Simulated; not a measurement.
**BaGaSi: a listed cell, distorted in several ways**

A set of self-consistent runs on BaGaSi under moves of single atoms, further strains and shifts, distortions that keep the symmetry, to map its energy surface near the listed cell.

Program: an electronic-structure code. Level of theory: DFT PBEsol, scalar-relativistic, plane waves, PAW. These are calculated values, not measurements.

2 further runs of the same task are left out: 2 that didn't finish.

## (1) The starting structure

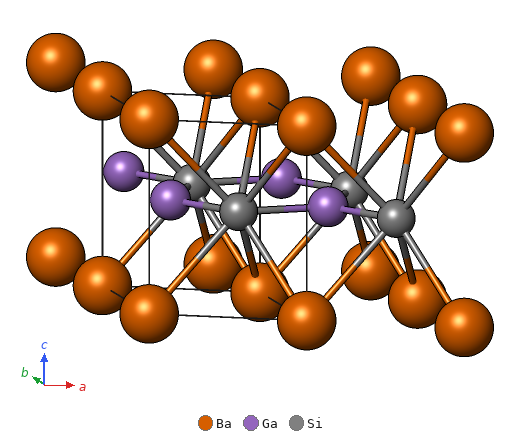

The starting structure, seen slightly off an axis (barium orange, gallium purple, silicon grey). 2×2×1 cells are drawn. Atoms on the faces are drawn again on the opposite ones.

Coordinates:

```
Ba Ga Si
1.0
     4.23780    0.00000    0.00000
    -2.11890    3.67004    0.00000
     0.00000    0.00000    5.18214
Ba Ga Si
1 1 1
Direct
  0.00000 0.00000 0.00000
  0.33333 0.66667 0.50000
  0.66667 0.33333 0.50000
```

The structure comes from the Materials Project (structure only).

## (2) A change within the space group

The change: strain xx, yy, zz, yz, xz, xy = -2.1, -2.1, +3.9, +0.0, +0.0, +0.0 %.

input.yaml reads:

```yaml
crystal:
  lattice:
    - [4.1485943071, 0.0, 0.0]
    - [-2.0742971535, 3.59278806, 0.0]
    - [0.0, 0.0, 5.3839841244]
  atoms:
    - { symbol: Ba, position: [0.0, 0.0, 0.0] }
    - { symbol: Ga, position: [0.3333333333, 0.6666666667, 0.5] }
    - { symbol: Si, position: [0.6666666667, 0.3333333333, 0.5] }
basis:
  ecutwfc: 420
kpoints:
  mp_grid: { grid: [12, 12, 8] }
hamiltonian:
  xc: pbesol
scf:
  occupations: { method: gaussian, width: 0.1 }
output:
  forces: true
  stress: true
  eigenvalues: true
  populations: true
```

The run is started by

```
> dft run input.yaml --threads 1 --pin off --max-ram 1331MiB --backend cpu --events-out ev --progress --plain --runs-dir out
```

Standard output, shortened:

```text
Warning: RAYON_NUM_THREADS=1 ignored (pool sized by the plan → 1); use --threads N
[...]
Pseudopotentials: kind: paw
Pseudopotential: Ba, paw, valence charge 10, recommended cutoff 420 eV (normal), Ba.paw
Pseudopotential: Ga, paw, valence charge 13, recommended cutoff 420 eV (normal), Ga.paw
Pseudopotential: Si, paw, valence charge 4, recommended cutoff 420 eV (normal), Si.paw
Functional definition: PBEsol
[...]
Crystal: 3 atoms, lattice volume = 80.248 Å³
Basis set: ecut = 420 eV, 1559 PW (Γ), exchange–correlation on 60×60×72 points (8 copies of the dense FFT grid, shifted against one another)
Bands: 18, of which v1, the nominal top of the filled ones, is band 14 counted from 1 (13 counted from 0)
Symmetry: 12 space group operations
Space group: P-6m2 (ITA 187), of the structure as read, at distance tolerance 4.3e-5 Å
k-points: 95 of 1152 (time reversal used)
[...]
SCF iter   1: F=—  HF=-10228.753128 eV  |F-HF|=—  |Δ(HF+E_count)|=         —  Δρ=3.72e-3  dr2=2.54e-2  ethr=1.77e-3  ⟨swp⟩=7.5  Hψ=10334  notcnv=0
[...]
SCF iter   8: F=-10228.744818 eV  HF=-10228.744818 eV  |F-HF|=1.11e-9  |Δ(HF+E_count)|=   1.88e-8  Δρ=3.44e-6  dr2=1.32e-8  ethr=3.70e-10  ⟨swp⟩=6.1  Hψ=8316  notcnv=0
[...]
SCF converged after 8 iterations
Free energy (F): -10228.744818 eV
[...]
E sigma→0 (E₀):  -10228.741233 eV
Entropy (-TS):   -0.007169 eV (-2.390 meV/atom)
Fermi energy:    8.574633 eV
[...]
--- Forces (eV/Å), atoms counted from 1 ---
  atom   1  Ba     0.00000000    -0.00000000     0.00000000
  atom   2  Ga    -0.00000000     0.00000000    -0.00000000
  atom   3  Si     0.00000000    -0.00000000     0.00000000
[...]
--- Stress (GPa, compression-positive) ---
        0.926766      -0.000000      -0.000000
       -0.000000       0.926766      -0.000000
       -0.000000      -0.000000      -4.564521
  P = ⅓ Tr σ = -0.9037 GPa (-9.037 kbar)
--- Band table (eV; the first three rows and the last of 95) ---
  k-point 0: bands = ["-19.3419", "-6.1880", "-6.1880", "-6.1774", "-6.1040", "-6.1040", "-4.6724", "-4.2271", "-4.2271", "-1.4546", "6.7520", "7.7876", "7.7876", "8.0313", "9.2178", "11.6701", "11.6701", "12.0895"]
[...]
--- Löwdin populations: 3 sites ---
  site symbol       q [e]
     0     Ba      8.2953
     1     Ga     13.8412
     2     Si      4.4307
  spilling = 0.016031 (of n_electrons = 27.000000)
```

Run time: 9.1 s. Hardware: 1 thread of an x86-64 CPU, shared host; peak memory 0.48 GiB.

Site by site:

| atom | Löwdin electrons |
| --- | --- |
| Ba1 | 8.30 |
| Ga2 | 13.84 |
| Si3 | 4.43 |

The Löwdin counts miss 0.43 of the 27 electrons, which the atomic orbitals do not span, so they are no charges.

## (3) A change within the space group

What differs from the listed cell: strain xx, yy, zz, yz, xz, xy = -0.7, -0.7, +5.3, +0.0, +0.0, +0.0 %.

input.yaml, as its differences from that of step 2:

```diff
@@ -2,5 +2,5 @@
   lattice:
-    - [4.1485943071, 0.0, 0.0]
-    - [-2.0742971535, 3.59278806, 0.0]
-    - [0.0, 0.0, 5.3839841244]
+    - [4.2073725931, 0.0, 0.0]
+    - [-2.1036862965, 3.6436915488, 0.0]
+    - [0.0, 0.0, 5.4558604032]
   atoms:
@@ -21,2 +21 @@
   eigenvalues: true
-  populations: true
```

The run is started by

```
> dft run input.yaml --threads 1 --pin off --max-ram 1331MiB --backend cpu --events-out ev --progress --plain --runs-dir out
```

Standard output, shortened:

```text
Warning: RAYON_NUM_THREADS=1 ignored (pool sized by the plan → 1); use --threads N
[...]
[... 5 set-up lines as earlier in the session ...]
[...]
Crystal: 3 atoms, lattice volume = 83.640 Å³
Basis set: ecut = 420 eV, 1621 PW (Γ), exchange–correlation on 60×60×80 points (8 copies of the dense FFT grid, shifted against one another)
Bands: 18, of which v1, the nominal top of the filled ones, is band 14 counted from 1 (13 counted from 0)
[... 1 set-up line as earlier in the session ...]
Space group: P-6m2 (ITA 187), of the structure as read, at distance tolerance 4.4e-5 Å
k-points: 95 of 1152 (time reversal used)
[...]
SCF iter   8: F=-10228.706292 eV  HF=-10228.706292 eV  |F-HF|=2.18e-10  |Δ(HF+E_count)|=   2.88e-8  Δρ=3.45e-6  dr2=1.90e-8  ethr=3.70e-10  ⟨swp⟩=6.3  Hψ=8486  notcnv=0
[...]
SCF converged after 8 iterations
Free energy (F): -10228.706292 eV
[...]
E sigma→0 (E₀):  -10228.702786 eV
Entropy (-TS):   -0.007013 eV (-2.338 meV/atom)
Fermi energy:    8.162205 eV
[...]
--- Forces (eV/Å), atoms counted from 1 ---
  atom   1  Ba    -0.00000000     0.00000000     0.00000000
  atom   2  Ga     0.00000000    -0.00000000     0.00000000
  atom   3  Si    -0.00000000     0.00000000     0.00000000
[...]
--- Stress (GPa, compression-positive) ---
       -1.341505      -0.000000       0.000000
       -0.000000      -1.341505       0.000000
        0.000000       0.000000      -5.684002
  P = ⅓ Tr σ = -2.7890 GPa (-27.890 kbar)
--- Band table (eV; the first three rows and the last of 95) ---
  k-point 0: bands = ["-19.8645", "-6.6144", "-6.6144", "-6.6070", "-6.5422", "-6.5422", "-5.1595", "-4.7777", "-4.7777", "-1.7248", "6.3169", "7.3440", "7.3440", "7.6007", "8.5164", "11.1614", "11.1614", "11.5624"]
[...]
```

Run time: 7.6 s. Hardware: 1 thread of an x86-64 CPU, shared host; peak memory 0.44 GiB.

## (4) A single atom displaced

The change: atom 3 (Si) moved by 0.23 Å.

input.yaml reads:

```yaml
crystal:
  lattice:
    - [4.2377999971, 0.0, 0.0]
    - [-2.1188999985, 3.6700424536, 0.0]
    - [0.0, 0.0, 5.18213978]
  atoms:
    - { symbol: Ba, position: [0.0, 0.0, 0.0] }
    - { symbol: Ga, position: [0.3333333333, 0.6666666667, 0.5] }
    - { symbol: Si, position: [0.6292313699, 0.2838815893, 0.4765347897] }
basis:
  ecutwfc: 420
kpoints:
  mp_grid: { grid: [12, 12, 8] }
hamiltonian:
  xc: pbesol
scf:
  occupations: { method: gaussian, width: 0.1 }
output:
  forces: true
  stress: true
  eigenvalues: true
```

The run is started by

```
> dft run input.yaml --threads 1 --pin off --max-ram 1331MiB --backend cpu --events-out ev --progress --plain --runs-dir out
```

Standard output, shortened:

```text
Warning: RAYON_NUM_THREADS=1 ignored (pool sized by the plan → 1); use --threads N
[...]
[... 5 set-up lines as earlier in the session ...]
[...]
Crystal: 3 atoms, lattice volume = 80.597 Å³
Basis set: ecut = 420 eV, 1595 PW (Γ), exchange–correlation on 60×60×72 points (8 copies of the dense FFT grid, shifted against one another)
Bands: 18, of which v1, the nominal top of the filled ones, is band 14 counted from 1 (13 counted from 0)
Symmetry: 1 space group operations
Space group: P1 (ITA 1), of the structure as read, at distance tolerance 4.3e-5 Å
k-points: 580 of 1152 (time reversal used)
[...]
SCF iter   8: F=-10228.620875 eV  HF=-10228.620875 eV  |F-HF|=5.35e-10  |Δ(HF+E_count)|=   5.06e-9  Δρ=2.50e-6  dr2=7.85e-9  ethr=3.70e-10  ⟨swp⟩=5.9  Hψ=50552  notcnv=0
[...]
SCF converged after 8 iterations
Free energy (F): -10228.620875 eV
[...]
E sigma→0 (E₀):  -10228.617235 eV
Entropy (-TS):   -0.007279 eV (-2.426 meV/atom)
Fermi energy:    8.481042 eV
[...]
--- Forces (eV/Å), atoms counted from 1 ---
  atom   1  Ba    -0.07368655    -0.18893373    -0.19325037
  atom   2  Ga    -0.24434719    -1.76025479     0.08722876
  atom   3  Si     0.31803480     1.94919057     0.10601044
[...]
--- Stress (GPa, compression-positive) ---
       -2.624501      -0.352787       0.044329
       -0.352787       2.066363      -0.195059
        0.044329      -0.195059      -2.231782
  P = ⅓ Tr σ = -0.9300 GPa (-9.300 kbar)
--- Band table (eV; the first three rows and the last of 580) ---
  k-point 0: bands = ["-19.2819", "-6.3985", "-6.3443", "-6.3006", "-6.2793", "-6.2619", "-4.6384", "-4.2360", "-4.2259", "-1.4005", "6.8669", "7.0603", "7.9602", "8.1791", "8.5922", "10.7684", "11.9426", "12.1358"]
[...]
```

Run time: 43 s. Hardware: 1 thread of an x86-64 CPU, shared host; peak memory 1.1 GiB.

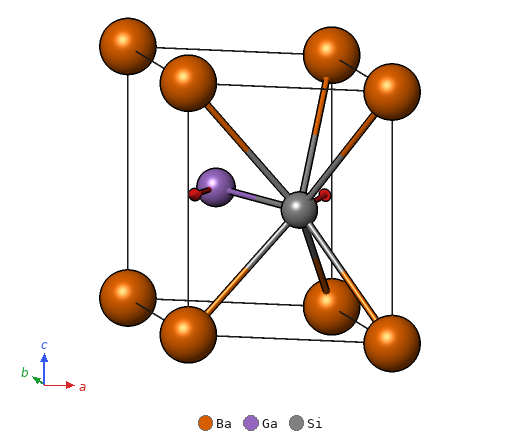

The distorted cell with the forces as red arrows; the longest stands for 1.98 eV/Å.

## (5) A distortion that keeps the symmetry

The change: strain xx, yy, zz, yz, xz, xy = +3.5, +3.5, +2.0, +0.0, +0.0, +0.0 %.

input.yaml reads:

```yaml
crystal:
  lattice:
    - [4.384851657, 0.0, 0.0]
    - [-2.1924258285, 3.7973929268, 0.0]
    - [0.0, 0.0, 5.2842279337]
  atoms:
    - { symbol: Ba, position: [0.0, 0.0, 0.0] }
    - { symbol: Ga, position: [0.3333333333, 0.6666666667, 0.5] }
    - { symbol: Si, position: [0.6666666667, 0.3333333333, 0.5] }
basis:
  ecutwfc: 420
kpoints:
  mp_grid: { grid: [12, 12, 8] }
hamiltonian:
  xc: pbesol
scf:
  occupations: { method: gaussian, width: 0.1 }
output:
  forces: true
  stress: true
  eigenvalues: true
  populations: true
```

The run is started by

```
> dft run input.yaml --threads 1 --pin off --max-ram 1331MiB --backend cpu --events-out ev --progress --plain --runs-dir out
```

Standard output, shortened:

```text
Warning: RAYON_NUM_THREADS=1 ignored (pool sized by the plan → 1); use --threads N
[...]
[... 5 set-up lines as earlier in the session ...]
[...]
Crystal: 3 atoms, lattice volume = 87.988 Å³
Basis set: ecut = 420 eV, 1751 PW (Γ), exchange–correlation on 60×60×72 points (8 copies of the dense FFT grid, shifted against one another)
Bands: 18, of which v1, the nominal top of the filled ones, is band 14 counted from 1 (13 counted from 0)
[... 2 set-up lines as earlier in the session ...]
k-points: 95 of 1152 (time reversal used)
[...]
SCF converged after 8 iterations
Free energy (F): -10228.640142 eV
[...]
E sigma→0 (E₀):  -10228.637161 eV
Entropy (-TS):   -0.005963 eV (-1.988 meV/atom)
Fermi energy:    7.625127 eV
[...]
--- Forces (eV/Å), atoms counted from 1 ---
  atom   1  Ba     0.00000000     0.00000000     0.00000000
  atom   2  Ga     0.00000000    -0.00000000    -0.00000000
  atom   3  Si    -0.00000000     0.00000000     0.00000000
[...]
--- Stress (GPa, compression-positive) ---
       -5.327768       0.000000      -0.000000
        0.000000      -5.327768       0.000000
       -0.000000       0.000000      -4.628323
  P = ⅓ Tr σ = -5.0946 GPa (-50.946 kbar)
--- Band table (eV; the first three rows and the last of 95) ---
  k-point 0: bands = ["-20.3709", "-7.1974", "-7.1974", "-7.1847", "-7.1434", "-7.1434", "-5.6504", "-5.3634", "-5.3634", "-1.9139", "6.0697", "6.5747", "6.5747", "7.0473", "7.3474", "10.3266", "10.3266", "11.1832"]
[...]
--- Löwdin populations: 3 sites ---
  site symbol       q [e]
     0     Ba      8.2894
     1     Ga     13.8374
     2     Si      4.4785
  spilling = 0.014617 (of n_electrons = 27.000000)
```

Wall time 9.4 s (1 thread of an x86-64 CPU, shared host); peak memory 0.44 GiB.

By site:

| atom | Löwdin electrons |
| --- | --- |
| Ba1 | 8.29 |
| Ga2 | 13.84 |
| Si3 | 4.48 |

The Löwdin counts miss 0.39 of the 27 electrons, which the atomic orbitals do not span, so they are no charges.

[end of part 1 of 2]
